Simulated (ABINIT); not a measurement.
**A GW run on TlBr (Pm-3m) in ABINIT, with inputs changed**

What do changed inputs do to GW on TlBr (Pm-3m)?

Program: ABINIT 10.8.3. Level of theory: PBE and many-body steps on it, plane waves. Results are calculated unless marked as measured.

## 1. The starting structure

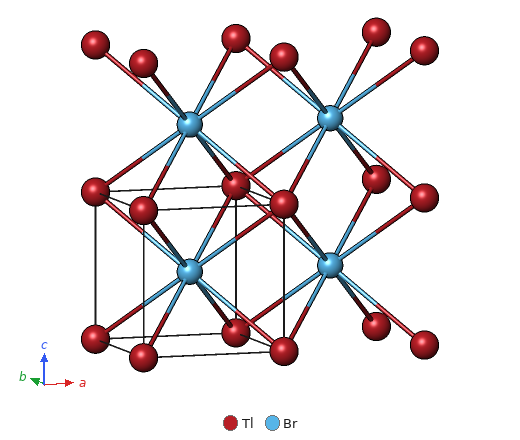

The starting structure, seen slightly off an axis (thallium red, bromine blue). 2×1×2 cells are drawn. Some periodic images of atoms are drawn too.

As a file:

```cif
data_structure
_symmetry_space_group_name_H-M 'P 1'
_symmetry_Int_Tables_number 1
_cell_length_a 3.9800
_cell_length_b 3.9800
_cell_length_c 3.9800
_cell_angle_alpha 90.000
_cell_angle_beta 90.000
_cell_angle_gamma 90.000
_cell_volume 63.04
loop_
_atom_site_label
_atom_site_type_symbol
_atom_site_fract_x
_atom_site_fract_y
_atom_site_fract_z
_atom_site_occupancy
Tl1 Tl 0.00000 0.00000 0.00000 1
Br2 Br 0.50000 0.50000 0.50000 1
```

The cell and positions come from the Crystallography Open Database and are kept as given unless a step says otherwise. Spin-orbit coupling is left out unless a step names it.

## 2. Screening, 4×4×4 mesh, 281 bands, screening to 228.6 eV

This step: ABINIT 10.8.3; RPA screening on PBE, plane waves, norm-conserving pseudopotentials.

The RPA dielectric matrix is built and inverted for each q.

Contents of run.abi:

```
acell 3*1.0 Angstrom
rprim 
  3.980000000000 0.000000000000 0.000000000000
  0.000000000000 3.980000000000 0.000000000000
  0.000000000000 0.000000000000 3.980000000000
ntypat 2
znucl 81 35
natom 2
typat 1 2
xred 
  0.000000000000 0.000000000000 0.000000000000
  0.500000000000 0.500000000000 0.500000000000
pp_dirpath "pseudos"
pseudos "Tl.upf, Br.upf"
ecut 34
ngkpt 4 4 4
nshiftk 1
shiftk 0 0 0
kptopt 1
chksymbreak 0
istwfk *1
occopt 1
irdwfk 1
optdriver 3
nband 281
ecuteps 8.4
inclvkb 2
awtr 1
symchi 1
indata_prefix "in"
outdata_prefix "out"
tmpdata_prefix "tmp"
```

Command:

```console
$ OMP_NUM_THREADS=1 mpirun -n 4 abinit run.abi > log
```

The program printed:

```text
.Version 10.8.3 of ABINIT. v10.8.2 released Aug 2026.

 Symmetries : space group Pm -3 m (#221); Bravais cP (primitive cubic)
[... echo of the input left out ...]
== DATASET  1 ==================================================================
-   mpi_nproc: 4, omp_nthreads: 1 (-1 if OMP is not activated)

--- !DatasetInfo
iteration_state: {dtset: 1, }
dimensions: {natom: 2, nkpt: 10, mband: 281, nsppol: 1, nspinor: 1, nspden: 1, mpw: 4068, }
cutoff_energies: {ecut:  34.0, pawecutdg:  -1.0, }
electrons: {nelect:   3.80000000E+01, charge:   0.00000000E+00, occopt:   1.00000000E+00, tsmear:   1.00000000E-02, }

 SCREENING: Calculation of the susceptibility and dielectric matrices

 Based on a program developped by R.W. Godby, V. Olevano, G. Onida, and L. Reining.
 Incorporated in ABINIT by V. Olevano, G.-M. Rignanese, and M. Torrent.
.Using double precision arithmetic ; gwpc =  8

[... cell and pseudopotentials left out ...]
--------------------------------------------------------------------------------

 ==== K-mesh for the wavefunctions ====
 Number of points in the irreducible wedge :    10
[... list of points left out ...]
 Together with 48 symmetry operations and time-reversal symmetry
 yields    64 points in the full Brillouin Zone.

 ==== Q-mesh for the screening function ====
 Number of points in the irreducible wedge :    10
[... list of points left out ...]
 Together with 48 symmetry operations and time-reversal symmetry
 yields    64 points in the full Brillouin Zone.

 setmesh: FFT mesh size selected  =    30x   30x   30
          total number of points  =        27000

 vcoul_init : cutoff-mode = AUXILIARY_FUNCTION
 q-points for optical limit:   1
     1)      0.000010    0.000020    0.000030

- screening: taking advantage of time-reversal symmetry
- Maximum band index for partially occupied states nbvw = 19
- Remaining bands to be divided among processors   nbcw = 262
- Number of bands treated by each node ~65

 Number of electrons calculated from density =   38.0000; Expected =   38.0000
 average of density, n =  0.089318
 r_s =    1.3878
 omega_plasma =   28.8287 [eV]

 calculating chi0 at frequencies [eV] :
  1    0.000000E+00    0.000000E+00
  2    0.000000E+00    2.882866E+01

--------------------------------------------------------------------------------
  q-point number  1        q = ( 0.000000, 0.000000, 0.000000) [r.l.u.]
--------------------------------------------------------------------------------
[... chi0 elements left out ...]
 For q-point:  0.000010 0.000020 0.000030
  dielectric constant =   6.5258
  dielectric constant without local fields =   7.5514

  Average fulfillment of the sum rule on Im[epsilon] for q-point    1 :     92.28  [%]
[... wings left out ...]
  q-point number  2        q = ( 0.250000, 0.000000, 0.000000) [r.l.u.]
--------------------------------------------------------------------------------
[... chi0 elements left out ...]
  Average fulfillment of the sum rule on Im[epsilon] for q-point    2 :    103.85  [%]

 [... 8 further q-points ...]
```

Run time: 6.2 min. Hardware: 4 MPI ranks of Arm Neoverse V1, shared host; peak memory 2.1 GiB.

This step gave:

```
ε∞ with local fields, on this mesh, along the program's q direction : 6.526
the same without local fields                                       : 7.551
plasma frequency                                                    : 28.83 eV
plane waves in the screening matrix                                 : 485
```

Local fields lower ε∞ by 14 %. On a Γ-centred mesh this coarse the value itself is usually too large, while a short band sum pulls it down.

## 3. Base

The self-energy is evaluated for the states that the input lists, and the levels follow from it, in one-shot runs by the linearised quasiparticle equation.

This step: G0W0 on PBE, plane waves, norm-conserving pseudopotentials.

Edit run.abi of step 2 so:

```diff
@@ -23,8 +23,17 @@
 irdwfk 1
-optdriver 3
+optdriver 4
 nband 281
+gwcalctyp 0
+ecutsigx 34
+symsigma 1
+nkptgw 2
+kptgw 
+  0.5000000000 0.0000000000 0.0000000000
+  0.0000000000 0.0000000000 0.0000000000
+bdgw 
+  17 22
+  17 21
 ecuteps 8.4
-inclvkb 2
-awtr 1
-symchi 1
+irdscr 1
+ppmodel 1
 indata_prefix "in"
```

The program printed:

```text
.Version 10.8.3 of ABINIT. v10.8.2 released Aug 2026.

 Symmetries : space group Pm -3 m (#221); Bravais cP (primitive cubic)
[... echo of the input left out ...]
== DATASET  1 ==================================================================
-   mpi_nproc: 4, omp_nthreads: 1 (-1 if OMP is not activated)

--- !DatasetInfo
iteration_state: {dtset: 1, }
dimensions: {natom: 2, nkpt: 10, mband: 281, nsppol: 1, nspinor: 1, nspden: 1, mpw: 4068, }
cutoff_energies: {ecut:  34.0, pawecutdg:  -1.0, }
electrons: {nelect:   3.80000000E+01, charge:   0.00000000E+00, occopt:   1.00000000E+00, tsmear:   1.00000000E-02, }

 SIGMA: Calculation of the GW corrections

 Based on a program developped by R.W. Godby, V. Olevano, G. Onida, and L. Reining.
 Incorporated in ABINIT by V. Olevano, G.-M. Rignanese, and M. Torrent.
.Using double precision arithmetic ; gwpc =  8

[... cell and pseudopotentials left out ...]
--------------------------------------------------------------------------------

 ==== K-mesh for the wavefunctions ====
 Number of points in the irreducible wedge :    10
[... list of points left out ...]
 Together with 48 symmetry operations and time-reversal symmetry
 yields    64 points in the full Brillouin Zone.

 ==== Q-mesh for screening function ====
 Number of points in the irreducible wedge :    10
[... list of points left out ...]
 Together with 48 symmetry operations and time-reversal symmetry
 yields    64 points in the full Brillouin Zone.

 vcoul_init : cutoff-mode = AUXILIARY_FUNCTION
 q-points for optical limit:   1
     1)      0.000010    0.000020    0.000030
 setmesh: FFT mesh size selected  =    40x   40x   40
          total number of points  =        64000

 Number of electrons calculated from density =   38.0000; Expected =   38.0000
 average of density, n =  0.089318
 r_s =    1.3878
 omega_plasma =   28.8287 [eV]

 === KS Band Gaps ===
  >>>> For spin  1
   Minimum direct gap =   1.8625 [eV], located at k-point      :   0.5000  0.0000  0.0000
   Fundamental gap    =   1.8625 [eV], Top of valence bands at :   0.5000  0.0000  0.0000
                                       Bottom of conduction at :   0.5000  0.0000  0.0000
 SIGMA fundamental parameters:
 PLASMON POLE MODEL  1
 number of plane-waves for SigmaX                 3959
 number of plane-waves for SigmaC and W            485
 number of plane-waves for wavefunctions          3959
 number of bands                                   281
 number of independent spin polarizations            1
 number of spinorial components                      1
 number of k-points in IBZ                          10
 number of q-points in IBZ                          10
 number of symmetry operations                      48
 number of k-points in BZ                           64
 number of q-points in BZ                           64
 number of frequencies for dSigma/dE                 9
 frequency step for dSigma/dE [eV]                0.25
 number of omega for Sigma on real axis              0
 max omega for Sigma on real axis  [eV]           0.00
 zcut for avoiding poles [eV]                     0.10

 EPSILON^-1 parameters (SCR file):
 dimension of the eps^-1 matrix on file            485
 dimension of the eps^-1 matrix used               485
 number of plane-waves for wavefunctions          3959
 number of bands                                   281
 number of q-points in IBZ                          10
 number of frequencies                               2
 number of real frequencies                          1
 number of imag frequencies                          1

 matrix elements of self-energy operator (all in [eV])

 Perturbative Calculation

--- !SelfEnergy_ee
iteration_state: {dtset: 1, }
kpoint     : [   0.500,    0.000,    0.000, ]
spin       : 1
KS_gap     :    1.862
QP_gap     :    3.522
Delta_QP_KS:    1.659
data: !SigmaeeData |
     Band     E0 <VxcDFT>   SigX SigC(E0)      Z dSigC/dE  Sig(E)    E-E0       E
       17   3.024 -14.779 -19.802   2.551   0.794  -0.259 -16.742  -1.964   1.060
       18   3.024 -14.779 -19.802   2.551   0.794  -0.259 -16.742  -1.964   1.060
       19   3.826 -14.940 -18.381   1.410   0.807  -0.240 -16.578  -1.638   2.188
       20   5.688  -9.447  -6.169  -3.254   0.832  -0.202  -9.427   0.021   5.709
       21   9.598 -10.016  -5.523  -3.975   0.824  -0.213  -9.589   0.427  10.024
       22   9.598 -10.016  -5.523  -3.975   0.824  -0.213  -9.589   0.427  10.024

--- !SelfEnergy_ee
iteration_state: {dtset: 1, }
kpoint     : [   0.000,    0.000,    0.000, ]
spin       : 1
KS_gap     :    8.321
QP_gap     :   10.404
Delta_QP_KS:    2.084
data: !SigmaeeData |
     Band     E0 <VxcDFT>   SigX SigC(E0)      Z dSigC/dE  Sig(E)    E-E0       E
       17   2.525 -13.885 -18.874   2.579   0.794  -0.260 -15.797  -1.912   0.613
       18   2.525 -13.885 -18.874   2.579   0.794  -0.260 -15.797  -1.912   0.613
       19   2.525 -13.885 -18.874   2.579   0.794  -0.260 -15.797  -1.912   0.613
       20  10.846  -8.544  -4.214  -4.123   0.827  -0.209  -8.372   0.172  11.017
       21  10.846  -8.544  -4.214  -4.123   0.827  -0.209  -8.372   0.172  11.017

== END DATASET(S) ==============================================================
================================================================================

 -outvars: echo values of variables after computation  --------
           etotal      0.0000000000E+00
            nband         281
             nkpt          10
          spgroup         221
 [... the other variables as echoed above ...]

 Calculation completed.
```

Wall time 2.1 min (4 MPI ranks); peak memory 2.3 GiB; 8.3 min of CPU time.

This step gave:

- G0W0 gap on the points computed: 3.521 eV
- starting gap on the mesh: 1.862 eV
- k of the valence top: 0.5, 0, 0
- k of the conduction bottom: 0.5, 0, 0
- Z at the valence top: 0.807
- Z at the conduction bottom: 0.832
- least direct G0W0 gap on the computed points: 3.521 eV

The gap on the mesh goes from 1.86 eV to 3.52 eV, a correction of +1.66 eV.

## 4. Coulomb singularity

Edit run.abi of step 3 so:

```diff
@@ -38,2 +38,3 @@
 ppmodel 1
+gw_icutcoul 0
 indata_prefix "in"
```

The program printed:

```text
.Version 10.8.3 of ABINIT. v10.8.2 released Aug 2026.

 Symmetries : space group Pm -3 m (#221); Bravais cP (primitive cubic)
[... echo of the input left out ...]
== DATASET  1 ==================================================================
-   mpi_nproc: 4, omp_nthreads: 1 (-1 if OMP is not activated)

--- !DatasetInfo
iteration_state: {dtset: 1, }
dimensions: {natom: 2, nkpt: 10, mband: 281, nsppol: 1, nspinor: 1, nspden: 1, mpw: 4068, }
cutoff_energies: {ecut:  34.0, pawecutdg:  -1.0, }
electrons: {nelect:   3.80000000E+01, charge:   0.00000000E+00, occopt:   1.00000000E+00, tsmear:   1.00000000E-02, }

 SIGMA: Calculation of the GW corrections

 Based on a program developped by R.W. Godby, V. Olevano, G. Onida, and L. Reining.
 Incorporated in ABINIT by V. Olevano, G.-M. Rignanese, and M. Torrent.
.Using double precision arithmetic ; gwpc =  8

[... cell and pseudopotentials left out ...]
--------------------------------------------------------------------------------

 ==== K-mesh for the wavefunctions ====
 Number of points in the irreducible wedge :    10
[... list of points left out ...]
 Together with 48 symmetry operations and time-reversal symmetry
 yields    64 points in the full Brillouin Zone.

 ==== Q-mesh for screening function ====
 Number of points in the irreducible wedge :    10
[... list of points left out ...]
 Together with 48 symmetry operations and time-reversal symmetry
 yields    64 points in the full Brillouin Zone.

 === Spherical cutoff ===

  Cutoff radius .........    18.6629 [Bohr]
  Volume of the sphere ..   27228.63 [Bohr^3]
 q-points for optical limit:   1
     1)      0.000010    0.000020    0.000030
 setmesh: FFT mesh size selected  =    40x   40x   40
          total number of points  =        64000

[...]
number of omega for Sigma on real axis              0
 max omega for Sigma on real axis  [eV]           0.00
 zcut for avoiding poles [eV]                     0.10

 EPSILON^-1 parameters (SCR file):
 dimension of the eps^-1 matrix on file            485
 dimension of the eps^-1 matrix used               485
 number of plane-waves for wavefunctions          3959
 number of bands                                   281
 number of q-points in IBZ                          10
 number of frequencies                               2
 number of real frequencies                          1
 number of imag frequencies                          1

 matrix elements of self-energy operator (all in [eV])

 Perturbative Calculation

--- !SelfEnergy_ee
iteration_state: {dtset: 1, }
kpoint     : [   0.500,    0.000,    0.000, ]
spin       : 1
KS_gap     :    1.862
QP_gap     :    3.371
Delta_QP_KS:    1.509
data: !SigmaeeData |
     Band     E0 <VxcDFT>   SigX SigC(E0)      Z dSigC/dE  Sig(E)    E-E0       E
       17   3.024 -14.779 -19.835   2.538   0.798  -0.253 -16.789  -2.010   1.014
       18   3.024 -14.779 -19.835   2.538   0.798  -0.253 -16.789  -2.010   1.014
       19   3.826 -14.940 -18.266   1.360   0.811  -0.233 -16.534  -1.594   2.232
[...]
--- !SelfEnergy_ee
iteration_state: {dtset: 1, }
kpoint     : [   0.000,    0.000,    0.000, ]
spin       : 1
KS_gap     :    8.321
QP_gap     :   10.325
Delta_QP_KS:    2.004
data: !SigmaeeData |
     Band     E0 <VxcDFT>   SigX SigC(E0)      Z dSigC/dE  Sig(E)    E-E0       E
[...]
20  10.846  -8.544  -4.225  -4.256   0.826  -0.210  -8.492   0.052  10.898
       21  10.846  -8.544  -4.225  -4.256   0.826  -0.210  -8.492   0.052  10.898

== END DATASET(S) ==============================================================
================================================================================

 -outvars: echo values of variables after computation  --------
           etotal      0.0000000000E+00
            nband         281
             nkpt          10
          spgroup         221
 [... the other variables as echoed above ...]

 Calculation completed.
```

It took 2.1 min on 4 MPI ranks; peak memory 2.3 GiB.

This step gave:

| Quantity | Value |
| --- | --- |
| G0W0 gap on the points computed | 3.371 eV |
| starting gap on the mesh | 1.862 eV |
| k of the valence top | 0.5, 0, 0 |
| k of the conduction bottom | 0.5, 0, 0 |
| Z at the valence top | 0.811 |
| Z at the conduction bottom | 0.832 |
| least direct G0W0 gap on the computed points | 3.371 eV |

Against G0W0 in ABINIT (4×4×4 mesh, 281 bands, screening to 228.6 eV, Godby-Needs plasmon pole), the gap moves by −0.150 eV.

## 5. The runs together

Times are wall times on 4 MPI ranks of Arm Neoverse V1, shared host, good to a factor of about two. A run's time includes the screening step that it read.

```csv
run,mesh,bands,screening cutoff (eV),DFT gap (eV),gap on the mesh (eV),direct (eV),ε∞ used,time
base,4×4×4,281,228.6,1.862,3.521,3.521,6.53,8.2 min
Coulomb singularity,4×4×4,281,228.6,1.862,3.371,3.371,6.53,8.3 min
```

## 6. Results

| Property | Result |
| --- | --- |
| base | 3.521 eV |
| Coulomb singularity | 3.371 eV |
| known limits | not at the basis limit; no spin-orbit coupling; coarse k mesh |

In words: Coulomb singularity: −0.150 eV against base (keys changed: gw_icutcoul). Bands and cutoff are finite, so the gap is not at the basis limit. The miss can reach some tenths of an eV and take either sign; the mesh is an error of its own. In the G0W0 runs levels were corrected at 2 k points alone, so a gap called «on the mesh» is the least over those, and an edge elsewhere would be missed. The 4×4×4 mesh is coarse for this cell, which bears on the long-range parts of exchange and screening. Where an edge is built on 6p states of lead, bismuth or thallium, scalar-relativistic gaps usually stand too wide, by a few tenths to over one eV. The many-body steps are scalar-relativistic: spin-orbit coupling is not in them.

[Paths, hosts, dates, memory and timing lines, banners, echoed tables and standing remarks are left out of the program output.]

[Logs are printed without paths, hosts, clocks, repeated set-up lines and the standing remarks that a program may print on its own settings, such as how far it seeks lower states.]

[Runs of the session that timed out or met a known fault of the program may be left out.]

[Hosts, paths, dates, database ids (printed as entryN), source tags and the programs' standing remarks are cut or masked in the printed files.]

[G0W0 gaps are taken among the corrected bands and points alone; a level outside them can change the order at an edge.]

[Where the unnamed code stands beside ABINIT at settings called matched, ABINIT's density can come from a denser mesh and the files from another edition; pairs whose starting gaps differed by over 0.03 eV were left out, so agreement reads better than it is.]
